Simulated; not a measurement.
# Sr2Ta2O7 (Cmcm): the dielectric response by several routes, part 2 of 2

Wanted: ε∞ of Sr2Ta2O7 (Cmcm) from perturbation theory, a sum over states and the RPA step of G0W0, with cost.

Linear response on LDA, plane waves, PAW. Known limits of the many-body steps: not at the basis limit; no spin-orbit coupling; coarse k mesh.

So far. Step 2 (Response to a homogeneous field): One over ε∞ averages 0.22, near the quarter of exact exchange in PBE0. Step 3 (Independent-particle spectrum): The sum gives ε∞ = 4.85, 4.75 and 5.02 without local fields.

### Step 4. RPA screening from the G0W0 run

Now the one-shot GW correction: screening in the RPA, then the self-energy of the levels asked for.

This step: G0W0 on LDA, plane waves, PAW.

Input file input.yaml:

```yaml
crystal:
  lattice:
    - [1.98040119, -13.6865885, 0.0]
    - [1.98040119, 13.6865885, 0.0]
    - [0.0, 0.0, 5.7114251]
  atoms:
    - { symbol: Sr, position: [0.28630084, 0.71369916, 0.75] }
    - { symbol: Sr, position: [0.71369916, 0.28630084, 0.25] }
    - { symbol: Sr, position: [0.44684556, 0.55315444, 0.25] }
    - { symbol: Sr, position: [0.55315444, 0.44684556, 0.75] }
    - { symbol: Ta, position: [0.84052799, 0.15947201, 0.25] }
    - { symbol: Ta, position: [0.15947201, 0.84052799, 0.75] }
    - { symbol: Ta, position: [0.94508996, 0.05491004, 0.75] }
    - { symbol: Ta, position: [0.05491004, 0.94508996, 0.25] }
    - { symbol: O, position: [0.0, 0.0, 0.0] }
    - { symbol: O, position: [0.0, 0.0, 0.5] }
    - { symbol: O, position: [0.54672489, 0.45327511, 0.25] }
    - { symbol: O, position: [0.45327511, 0.54672489, 0.75] }
    - { symbol: O, position: [0.90089705, 0.09910295, 0.0081092] }
    - { symbol: O, position: [0.09910295, 0.90089705, 0.9918908] }
    - { symbol: O, position: [0.09910295, 0.90089705, 0.5081092] }
    - { symbol: O, position: [0.90089705, 0.09910295, 0.4918908] }
    - { symbol: O, position: [0.79384552, 0.20615448, 0.48829209] }
    - { symbol: O, position: [0.20615448, 0.79384552, 0.51170791] }
    - { symbol: O, position: [0.20615448, 0.79384552, 0.98829209] }
    - { symbol: O, position: [0.79384552, 0.20615448, 0.01170791] }
    - { symbol: O, position: [0.35098329, 0.64901671, 0.25] }
    - { symbol: O, position: [0.64901671, 0.35098329, 0.75] }
kpoints:
  mp_grid: { grid: [4, 4, 2] }
hamiltonian:
  xc: lda
scf:
  occupations: { method: fixed }
gw:
  n_empty_bands: 924
  ecut_chi: 120.0
  qp_bands: [v4, c4]
  qp_kpoints: band_edges
  screening: { model: contour_deformation }
```

On the command line:

```
dft run input.yaml --threads 24 --pin off --max-ram 82944MiB --backend cuda --events-out ev --progress --plain --runs-dir out --devices 1 --max-vram 78GiB
```

Numbers of over 12 decimals in the logs are rounded to 6 here.

What it wrote:

```text
GPUs: using 1 of 1 available (devices: 1).
[...]
Crystal: 22 atoms, lattice volume = 309.616 Å³
Basis set: ecut = 420 eV, 6073 PW (Γ)
Bands: 110, of which v1, the nominal top of the filled ones, is band 88 counted from 1 (87 counted from 0)
Symmetry: 8 space group operations
[...]
k-points: 14 of 32
[...]
7    90     12.9254   -14.7534    -4.7733   -20.8955  0.7768    14.3244    14.2942  root
     7    91     13.0911   -14.6939    -4.8589   -20.9548  0.7748    14.5259    14.4931  root
[...]
13    89     11.2291   -14.0001    -4.2873   -19.5361  0.7958    12.4953    12.4777  root
    13    90     11.2291   -14.0001    -4.2873   -19.5361  0.7958    12.4953    12.4777  root
    13    91     11.7532   -13.9070    -4.4673   -19.6788  0.7920    13.0789    13.0576  root
    13    92     11.7532   -13.9070    -4.4673   -19.6788  0.7920    13.0789    13.0576  root
[key lines of the parts left out:]
SCF converged after 9 iterations
```

Elapsed: 65 s, on 1 × NVIDIA GB200 (shared by 2 runs) with 24 threads of Arm Neoverse V2, shared host; peak memory 4.6 GiB; 2.9 min of CPU time.

Numbers from this step:

```
bands summed                                 : 1012
RPA ε∞ on this mesh (eigenvalues)            : 4.120, 4.459, 4.702
plane waves in the screening matrix          : 925
G0W0 gap on the mesh                         : 4.584 eV
k of the valence top                         : 0, 0, 0
k of the conduction bottom                   : 0, 0, 0
starting gap on the mesh                     : 2.893 eV
least direct G0W0 gap on the computed points : 4.584 eV
```

The gap on the mesh goes from 2.89 eV to 4.58 eV, a correction of +1.69 eV. Between the two edge states, bare exchange in place of the xc potential would open the gap by 10.47 eV, and correlation takes back 8.78 eV.

Mean over the mesh in bins of 0.25 1/Å. Table of static inverse dielectric function, diagonal by length of q+G:

```
length of q+G (Å⁻¹)  static inverse dielectric function, diagonal
               0.11                                         0.245
               0.29                                         0.260
               0.51                                         0.285
               0.76                                         0.340
               1.02                                         0.403
               1.26                                         0.465
               1.50                                         0.525
               1.75                                         0.584
               2.01                                         0.640
               2.26                                         0.686
               2.50                                         0.727
               2.76                                         0.764
               3.00                                         0.794
               3.26                                         0.822
               3.50                                         0.844
               3.75                                         0.864
               4.00                                         0.881
               4.25                                         0.897
               4.50                                         0.912
               4.75                                         0.925
               5.00                                         0.936
               5.25                                         0.946
               5.50                                         0.955
```

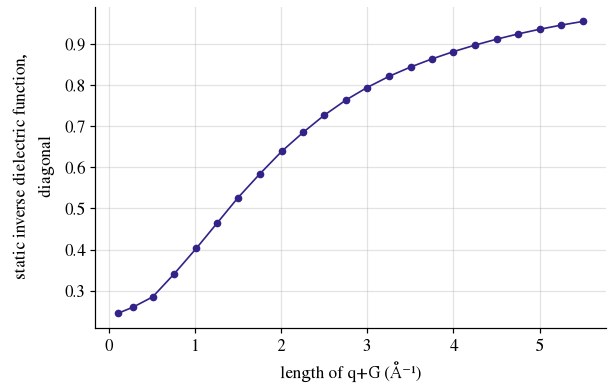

Static inverse dielectric function, diagonal against length of q+G.

### Step 5. The values together

Times are wall times on 1 × NVIDIA GB200 (shared by 2 runs) with 24 threads of Arm Neoverse V2, shared host, good to a factor of about two.

```
                                          method                            mesh  ε∞, low  middle  high  mean  time
perturbation theory (local fields and xc kernel)  6×6×4 (response on 384 points)     4.26    4.62  4.68  4.52  32 s
               sum over states (no local fields)                           6×6×4     4.75    4.85  5.02  4.87  25 s
           RPA with local fields, on the GW mesh                           4×4×2     4.12    4.46  4.70  4.43  65 s
```

### Step 6. Outcome

```
perturbation theory (local fields and xc kernel) : 4.26, 4.62, 4.68
sum over states (no local fields)                : 4.75, 4.85, 5.02
RPA with local fields, on the GW mesh            : 4.12, 4.46, 4.70
```

**Reading.** Mean Born effective charge: Sr1 2.72, Sr3 2.43, Ta5 6.75, Ta7 7.15, O9 -2.86, O11 -2.95 e. Distinct peaks of the ε₂ (xx) stand at 5.8, 10.4 and 23.0 eV; the one at 5.8 eV is strongest. The most distinct maxima of the loss function (xx) lie at 13.8, 14.6, 19.9, 22.1 and 24.1 eV, the highest at 24.1 eV. The sum without local fields gives 4.87 in the mean against 4.52 by perturbation theory; local fields lower ε∞ and the xc kernel gives part of it back, though the sum also carries the error of its own mesh. The RPA values on the 4×4×2 mesh average 0.98 times those of perturbation theory (means 4.43 and 4.52). Without the xc kernel RPA should lie a little lower, and the mean does, by little. LDA usually puts the gap too low, which tends to raise ε∞. Ions are clamped, so the lattice part of the static constant is not in these numbers.

[Paths, hosts, dates, memory and timing lines, banners, echoed tables and standing remarks are left out of the program output.]

[Logs are printed without paths, hosts, clocks, repeated set-up lines and the standing remarks that a program may print on its own settings, such as how far it seeks lower states.]

[Runs of the session that timed out or met a known fault of the program may be left out.]

[Cells called generated may have been cut or substituted from an entry of the Crystallography Open Database or the Materials Project.]

[Hosts, paths, dates, database ids (printed as entryN), source tags and the programs' standing remarks are cut or masked in the printed files.]
